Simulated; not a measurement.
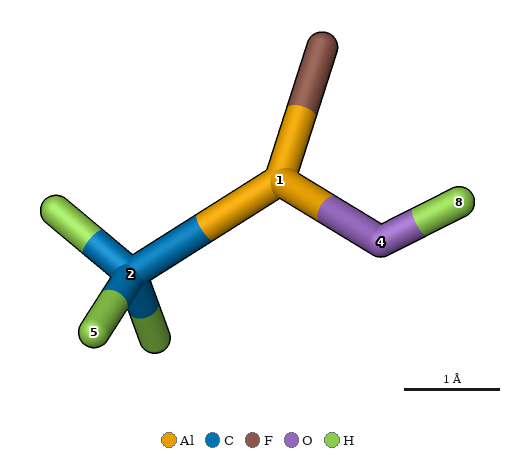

Figure 1. The input geometry (stick view, seen at a tilt; atoms are numbered from 1 in the order of the input). Sticks mark near contacts. Bond lengths as drawn: Al–C 1.93 Å, Al–F 1.66 Å, Al–O 1.69 Å, C–H 1.09 Å and H–O 0.96 Å.

Run report: CH4AlFO, geometry relaxation (part 1 of 2)

System: CH4AlFO.
Method: RKS PBE0-D4/def2-TZVP.

Figures and captions count atoms from 1; the log counts them from 0 in places.

**Log**
```
Functional definition: PBE0
  name "PBE0"
  cite "Adamo & Barone, J. Chem. Phys. 110, 6158 (1999) doi:10.1063/1.478522"
  cite "Perdew, Burke & Ernzerhof, Phys. Rev. Lett. 77, 3865 (1996) doi:10.1103/PhysRevLett.77.3865"
  parent pbe
  parameter a = 0.25
  parameter kappa = 0.804
  parameter beta = 0.06672455060314922
  exchange = (1 - a)*pbe_x(kappa = kappa, mu = beta*pi^2/3) + a*exact_x
  correlation = pbe_c(beta = beta)
942 factors; their error is unknown
mean field evaluation 1: about -12448.9204 eV, gradient 8.1e1 eV
mean field evaluation 2: about -12434.8412 eV, gradient 1.2e2 eV
mean field evaluation 4: about -12460.5271 eV, gradient 5.3e0 eV
mean field evaluation 8: about -12460.6061 eV, gradient 2.7e-1 eV
mean field -12460.60620989 eV, -457.9188321114 hartree, gradient 6.9e-5 eV, S^2 0.000000; 0 other end points of the search recorded, 0 dependent functions left out
the calculation of the forces begins
reference -12460.60624072 eV, -457.9188332442 hartree; 20, 20 occupied and 134, 134 virtual orbitals, 942 factors
relax step   1: F+E_penalty+E_count = -12460.70115153 eV  Δ(F+E_penalty+E_count) = +0.000e0 eV  max|allowed force component| = 3.908e-1 eV/Å  Δτ_max = 0.0000 Å  (26 SCF iters, accepted)
these checks for a lower state are left out or cut short: starts, cluster_reference, orbital_swaps, neighbouring_geometries, increment
942 factors; their error is unknown
mean field evaluation 16: about -12460.4434 eV, gradient 7.4e0 eV
mean field -12460.60459203 eV, -457.9187726560 hartree, gradient 2.2e-5 eV, S^2 0.000000; 0 other end points of the search recorded, 0 dependent functions left out
[... from here on the field's lines of each further geometry are left out, up to the last ...]
relax step   2: F+E_penalty+E_count = -12460.69938408 eV  Δ(F+E_penalty+E_count) = +1.767e-3 eV  max|allowed force component| = 3.249e-1 eV/Å  Δτ_max = 0.1270 Å  (29 SCF iters, rejected (line search))
relax step   3: F+E_penalty+E_count = -12460.71242259 eV  Δ(F+E_penalty+E_count) = -1.127e-2 eV  max|allowed force component| = 1.376e-1 eV/Å  Δτ_max = 0.0618 Å  (29 SCF iters, accepted)
relax step   4: F+E_penalty+E_count = -12460.71282674 eV  Δ(F+E_penalty+E_count) = -4.042e-4 eV  max|allowed force component| = 1.017e-1 eV/Å  Δτ_max = 0.0039 Å  (33 SCF iters, accepted)
relax step   5: F+E_penalty+E_count = -12460.71324312 eV  Δ(F+E_penalty+E_count) = -4.164e-4 eV  max|allowed force component| = 4.038e-2 eV/Å  Δτ_max = 0.0045 Å  (33 SCF iters, accepted)
relax step   6: F+E_penalty+E_count = -12460.71339812 eV  Δ(F+E_penalty+E_count) = -1.550e-4 eV  max|allowed force component| = 1.169e-2 eV/Å  Δτ_max = 0.0046 Å  (32 SCF iters, accepted)
relax step   7: F+E_penalty+E_count = -12460.71352826 eV  Δ(F+E_penalty+E_count) = -1.301e-4 eV  max|allowed force component| = 1.756e-2 eV/Å  Δτ_max = 0.0136 Å  (31 SCF iters, accepted)
relax step   8: F+E_penalty+E_count = -12460.71361149 eV  Δ(F+E_penalty+E_count) = -8.323e-5 eV  max|allowed force component| = 1.147e-2 eV/Å  Δτ_max = 0.0134 Å  (30 SCF iters, accepted)
relax step   9: F+E_penalty+E_count = -12460.71372665 eV  Δ(F+E_penalty+E_count) = -1.152e-4 eV  max|allowed force component| = 1.546e-2 eV/Å  Δτ_max = 0.0231 Å  (31 SCF iters, accepted)
relax step  10: F+E_penalty+E_count = -12460.71374430 eV  Δ(F+E_penalty+E_count) = -1.765e-5 eV  max|allowed force component| = 8.185e-2 eV/Å  Δτ_max = 0.0505 Å  (30 SCF iters, accepted)
relax step  11: F+E_penalty+E_count = -12460.71381088 eV  Δ(F+E_penalty+E_count) = -6.658e-5 eV  max|allowed force component| = 5.997e-2 eV/Å  Δτ_max = 0.0108 Å  (31 SCF iters, accepted)
relax step  12: F+E_penalty+E_count = -12460.71431918 eV  Δ(F+E_penalty+E_count) = -5.083e-4 eV  max|allowed force component| = 1.030e-2 eV/Å  Δτ_max = 0.0167 Å  (31 SCF iters, accepted)
relax step  13: F+E_penalty+E_count = -12460.71441881 eV  Δ(F+E_penalty+E_count) = -9.963e-5 eV  max|allowed force component| = 1.707e-2 eV/Å  Δτ_max = 0.0156 Å  (31 SCF iters, accepted)
relax step  14: F+E_penalty+E_count = -12460.71419043 eV  Δ(F+E_penalty+E_count) = +2.284e-4 eV  max|allowed force component| = 1.024e-1 eV/Å  Δτ_max = 0.0829 Å  (30 SCF iters, rejected (line search))
relax step  15: F+E_penalty+E_count = -12460.71177728 eV  Δ(F+E_penalty+E_count) = +2.642e-3 eV  max|allowed force component| = 3.836e-1 eV/Å  Δτ_max = 0.0088 Å  (32 SCF iters, rejected (line search))
relax step  16: F+E_penalty+E_count = -12460.71445195 eV  Δ(F+E_penalty+E_count) = -3.314e-5 eV  max|allowed force component| = 2.569e-3 eV/Å  Δτ_max = 0.0043 Å  (31 SCF iters, accepted)
relax step  17: F+E_penalty+E_count = -12460.71456242 eV  Δ(F+E_penalty+E_count) = -1.105e-4 eV  max|allowed force component| = 7.269e-2 eV/Å  Δτ_max = 0.0774 Å  (29 SCF iters, accepted)
relax step  18: F+E_penalty+E_count = -12460.71470603 eV  Δ(F+E_penalty+E_count) = -1.436e-4 eV  max|allowed force component| = 3.031e-2 eV/Å  Δτ_max = 0.0128 Å  (31 SCF iters, accepted)
relax step  19: F+E_penalty+E_count = -12460.71487854 eV  Δ(F+E_penalty+E_count) = -1.725e-4 eV  max|allowed force component| = 2.889e-3 eV/Å  Δτ_max = 0.0125 Å  (31 SCF iters, accepted)
relax step  20: F+E_penalty+E_count = -12460.71497182 eV  Δ(F+E_penalty+E_count) = -9.328e-5 eV  max|allowed force component| = 9.862e-3 eV/Å  Δτ_max = 0.0243 Å  (30 SCF iters, accepted)
relax step  21: F+E_penalty+E_count = -12460.71493650 eV  Δ(F+E_penalty+E_count) = +3.532e-5 eV  max|allowed force component| = 5.200e-2 eV/Å  Δτ_max = 0.0534 Å  (30 SCF iters, rejected (line search))
relax step  22: F+E_penalty+E_count = -12460.71505489 eV  Δ(F+E_penalty+E_count) = -8.307e-5 eV  max|allowed force component| = 1.447e-2 eV/Å  Δτ_max = 0.0260 Å  (30 SCF iters, accepted)
relax step  23: F+E_penalty+E_count = -12460.71507895 eV  Δ(F+E_penalty+E_count) = -2.406e-5 eV  max|allowed force component| = 2.748e-2 eV/Å  Δτ_max = 0.0309 Å  (30 SCF iters, accepted)
relax step  24: F+E_penalty+E_count = -12460.71511585 eV  Δ(F+E_penalty+E_count) = -3.690e-5 eV  max|allowed force component| = 1.327e-2 eV/Å  Δτ_max = 0.0021 Å  (24 SCF iters, accepted)
relax step  25: F+E_penalty+E_count = -12460.71513760 eV  Δ(F+E_penalty+E_count) = -2.176e-5 eV  max|allowed force component| = 1.174e-2 eV/Å  Δτ_max = 0.0089 Å  (32 SCF iters, accepted)
relax step  26: F+E_penalty+E_count = -12460.71513636 eV  Δ(F+E_penalty+E_count) = +1.241e-6 eV  max|allowed force component| = 1.613e-2 eV/Å  Δτ_max = 0.0224 Å  (31 SCF iters, rejected (line search))
relax step  27: F+E_penalty+E_count = -12460.71515644 eV  Δ(F+E_penalty+E_count) = -1.884e-5 eV  max|allowed force component| = 4.896e-3 eV/Å  Δτ_max = 0.0111 Å  (31 SCF iters, accepted)
relax step  28: F+E_penalty+E_count = -12460.71516945 eV  Δ(F+E_penalty+E_count) = -1.301e-5 eV  max|allowed force component| = 6.336e-3 eV/Å  Δτ_max = 0.0196 Å  (31 SCF iters, accepted)
the calculation of the forces begins
reference -12460.62023218 eV, -457.9193474210 hartree; 20, 20 occupied and 134, 134 virtual orbitals, 942 factors
relax step  29: F+E_penalty+E_count = -12460.71517235 eV  Δ(F+E_penalty+E_count) = -2.897e-6 eV  max|allowed force component| = 4.362e-3 eV/Å  Δτ_max = 0.0062 Å  (32 SCF iters, accepted)
942 factors; their error is unknown
mean field evaluation 224: about -12460.6202 eV, gradient 3.1e-3 eV
```

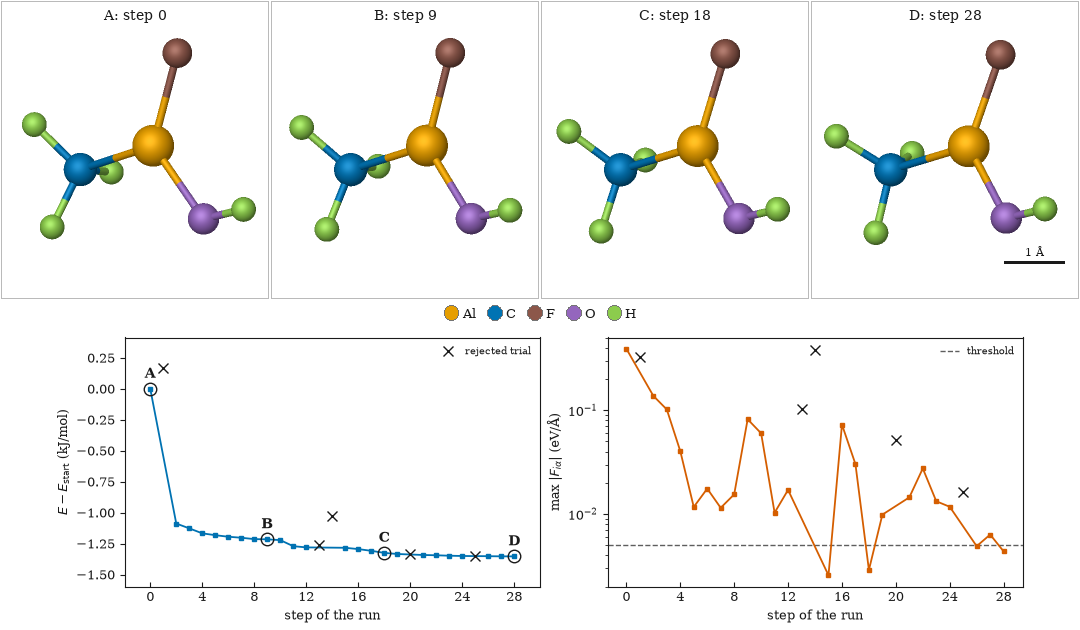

Figure 2. Frames of the relaxation (ball-and-stick view, seen at a tilt) above the curves, on which the letters mark them (the first geometry is step 0 here and step 1 in the log).

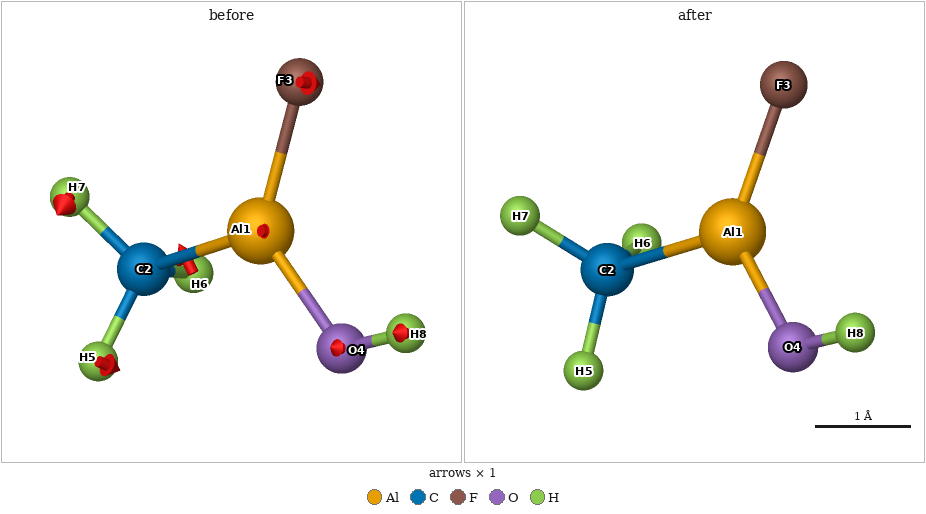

Figure 3. Before (left) and after (right) the relaxation, at one scale (ball-and-stick view, seen at a tilt). The red arrows give the displacements, at true length. Over 28 geometry steps the energy falls by 1.35 kJ/mol. Largest force component: 0.39 eV/Å at the start, 0.0044 eV/Å at the end. The line search rejected the trial steps at points 1, 13, 14, 20, 25 (counted from 0) and went back. The largest moves after the best rigid fit, 0.35 Å, are those of H6 and H7. Largest moves by element: H 0.35 Å, F 0.32 Å, O 0.17 Å, Al 0.13 Å, C 0.01 Å. Distances before and after: Al1–O4 1.694 → 1.689 Å, Al1–F3 1.658 → 1.654 Å. (Atoms are counted from 1 in the order of the input.)

```
mean field -12460.62020103 eV, -457.9193462759 hartree, gradient 4.8e-5 eV, S^2 0.000000; 1 other end points of the search recorded, 0 dependent functions left out
the calculation of the forces begins
reference -12460.62023218 eV, -457.9193474210 hartree; 20, 20 occupied and 134, 134 virtual orbitals, 942 factors
Total energy: -12460.71520351 eV, -457.9228375527 hartree
Atom 0 at    -1.290389     0.066043     0.083160 Å, force    -0.001134     0.001971     0.000756 eV/Å
Atom 1 at    -0.728202    -0.124333    -1.752678 Å, force    -0.001308    -0.000145    -0.001632 eV/Å
Atom 2 at    -1.885042    -1.231098     0.918627 Å, force    -0.000115    -0.000795     0.001128 eV/Å
Atom 3 at    -1.191202     1.552573     0.878690 Å, force     0.002142     0.001002    -0.004361 eV/Å
Atom 4 at    -0.357718     0.819481    -2.157109 Å, force     0.000221    -0.000659     0.000972 eV/Å
Atom 5 at    -1.555774    -0.464917    -2.381243 Å, force     0.001641     0.000352     0.001501 eV/Å
Atom 6 at     0.065287    -0.871314    -1.843082 Å, force    -0.000239     0.000699    -0.000223 eV/Å
Atom 7 at    -1.458633     1.690540     1.785680 Å, force    -0.001209    -0.002426     0.001859 eV/Å
Dipole moment:     0.045131     0.107271    -0.056413 e Å
```

**Trajectory as extended XYZ (Å, eV, eV/Å), 29 frames, from step=1 to step=29**
```
8
Properties=species:S:1:pos:R:3:forces:R:3 step=1 energy=-12460.70115
Al   -1.1697    0.0475    0.1198   -0.3908   0.0402  -0.0068
C    -0.7206   -0.1302   -1.7494    0.1636  -0.0118   0.0290
F    -1.5883   -1.2772    1.0242    0.1354   0.0793  -0.0343
O    -1.3541    1.5777    0.8216    0.1124  -0.1087  -0.0321
H    -0.0904    0.6967   -2.0853   -0.0040  -0.0079  -0.0096
H    -1.6249   -0.1206   -2.3655   -0.0230   0.0011   0.0534
H    -0.1998   -1.0688   -1.9523   -0.0005   0.0056  -0.0169
H    -1.6538    1.7117    1.7190    0.0070   0.0021   0.0174
8
Properties=species:S:1:pos:R:3:forces:R:3 step=2 energy=-12460.69938 accepted=F
Al   -1.2909    0.0574    0.0832    0.3098  -0.0957   0.3249
C    -0.7269   -0.1310   -1.7564   -0.1253   0.0022  -0.0165
F    -1.5519   -1.2795    1.0397   -0.0566   0.2290  -0.2070
O    -1.3660    1.5807    0.8243   -0.1114  -0.1129   0.0446
H    -0.0902    0.7012   -2.0667   -0.0469   0.0098   0.0354
H    -1.6025   -0.1381   -2.4140    0.0558  -0.0080  -0.0527
H    -0.1830   -1.0641   -1.9258   -0.0529   0.0153   0.0486
H    -1.5902    1.7104    1.7478    0.0275  -0.0398  -0.1774
8
Properties=species:S:1:pos:R:3:forces:R:3 step=3 energy=-12460.71242
Al   -1.2285    0.0529    0.1015   -0.0460  -0.0287   0.1376
C    -0.7234   -0.1306   -1.7533    0.0134  -0.0016   0.0139
F    -1.5685   -1.2784    1.0327    0.0391   0.1321  -0.1049
O    -1.3598    1.5791    0.8234    0.0055  -0.0967  -0.0203
H    -0.0891    0.6983   -2.0762   -0.0170   0.0000   0.0084
H    -1.6139   -0.1275   -2.3895    0.0085  -0.0029  -0.0047
H    -0.1937   -1.0678   -1.9395   -0.0158   0.0072   0.0105
H    -1.6248    1.7109    1.7330    0.0123  -0.0095  -0.0406
8
Properties=species:S:1:pos:R:3:forces:R:3 step=4 energy=-12460.71283
Al   -1.2297    0.0531    0.1008   -0.0337  -0.0197   0.1017
C    -0.7238   -0.1306   -1.7538    0.0089   0.0003   0.0165
F    -1.5694   -1.2747    1.0336    0.0285   0.0827  -0.0813
O    -1.3594    1.5771    0.8241    0.0055  -0.0558  -0.0166
H    -0.0906    0.6993   -2.0761   -0.0135  -0.0007   0.0073
H    -1.6129   -0.1294   -2.3920    0.0053  -0.0027  -0.0022
H    -0.1926   -1.0671   -1.9386   -0.0112   0.0052   0.0085
H    -1.6232    1.7094    1.7339    0.0101  -0.0092  -0.0339
8
Properties=species:S:1:pos:R:3:forces:R:3 step=5 energy=-12460.71324
Al   -1.2315    0.0532    0.1003   -0.0152  -0.0060   0.0404
C    -0.7248   -0.1304   -1.7534    0.0034   0.0024   0.0123
F    -1.5711   -1.2720    1.0313    0.0098   0.0117  -0.0337
O    -1.3576    1.5750    0.8240    0.0063  -0.0040  -0.0133
H    -0.0941    0.7016   -2.0744   -0.0061  -0.0012   0.0018
H    -1.6120   -0.1331   -2.3939    0.0017  -0.0026  -0.0001
H    -0.1905   -1.0656   -1.9352   -0.0032   0.0023   0.0028
H    -1.6201    1.7083    1.7334    0.0033  -0.0027  -0.0101
8
Properties=species:S:1:pos:R:3:forces:R:3 step=6 energy=-12460.71340
Al   -1.2330    0.0531    0.1006   -0.0046   0.0001   0.0117
C    -0.7254   -0.1301   -1.7521    0.0010   0.0029   0.0038
F    -1.5729   -1.2735    1.0273    0.0001  -0.0102  -0.0079
O    -1.3555    1.5749    0.8231    0.0045   0.0067  -0.0084
H    -0.0971    0.7037   -2.0731   -0.0020  -0.0005  -0.0014
H    -1.6118   -0.1362   -2.3936    0.0005  -0.0027  -0.0003
H    -0.1885   -1.0640   -1.9322    0.0007   0.0006  -0.0004
H    -1.6176    1.7091    1.7322   -0.0002   0.0030   0.0029
8
Properties=species:S:1:pos:R:3:forces:R:3 step=7 energy=-12460.71353
Al   -1.2352    0.0508    0.1014   -0.0012   0.0091   0.0011
C    -0.7253   -0.1299   -1.7515   -0.0040   0.0046   0.0176
F    -1.5841   -1.2781    1.0212   -0.0017  -0.0076  -0.0012
O    -1.3490    1.5728    0.8246    0.0046   0.0042  -0.0096
H    -0.1067    0.7103   -2.0734    0.0009   0.0027  -0.0039
H    -1.6118   -0.1475   -2.3925   -0.0022  -0.0027  -0.0034
H    -0.1782   -1.0579   -1.9299    0.0034  -0.0036  -0.0013
H    -1.6114    1.7164    1.7321    0.0000  -0.0067   0.0007
8
Properties=species:S:1:pos:R:3:forces:R:3 step=8 energy=-12460.71361
Al   -1.2379    0.0501    0.1018    0.0028   0.0007  -0.0094
C    -0.7256   -0.1291   -1.7502   -0.0024   0.0009   0.0028
F    -1.5956   -1.2809    1.0150   -0.0035  -0.0024   0.0042
O    -1.3422    1.5717    0.8258    0.0021   0.0115  -0.0012
H    -0.1164    0.7169   -2.0754   -0.0010   0.0000   0.0001
H    -1.6114   -0.1598   -2.3920    0.0006  -0.0026   0.0010
H    -0.1679   -1.0516   -1.9255    0.0022  -0.0002  -0.0009
H    -1.6047    1.7197    1.7325   -0.0008  -0.0079   0.0034
8
Properties=species:S:1:pos:R:3:forces:R:3 step=9 energy=-12460.71373
Al   -1.2412    0.0507    0.1012    0.0000  -0.0070  -0.0114
C    -0.7257   -0.1287   -1.7493    0.0016  -0.0013  -0.0155
F    -1.6166   -1.2817    1.0054   -0.0038   0.0032   0.0097
O    -1.3309    1.5711    0.8292    0.0021   0.0119   0.0028
H    -0.1332    0.7277   -2.0794   -0.0065  -0.0094  -0.0001
H    -1.6109   -0.1823   -2.3911    0.0123  -0.0006   0.0088
H    -0.1493   -1.0413   -1.9193   -0.0045   0.0124   0.0021
H    -1.5939    1.7215    1.7353   -0.0012  -0.0092   0.0036
```

Run time: the PBE0-D4/def2-TZVP relaxation behind this (8 atoms in its input) took 32 s of wall time on 8 threads of Arm Neoverse V1. Command: `dft run in.yaml --threads 8 --pin off --events-out ev --progress --plain --max-ram 19148MiB`. The host was shared, so the time is rough. The program was a development build.
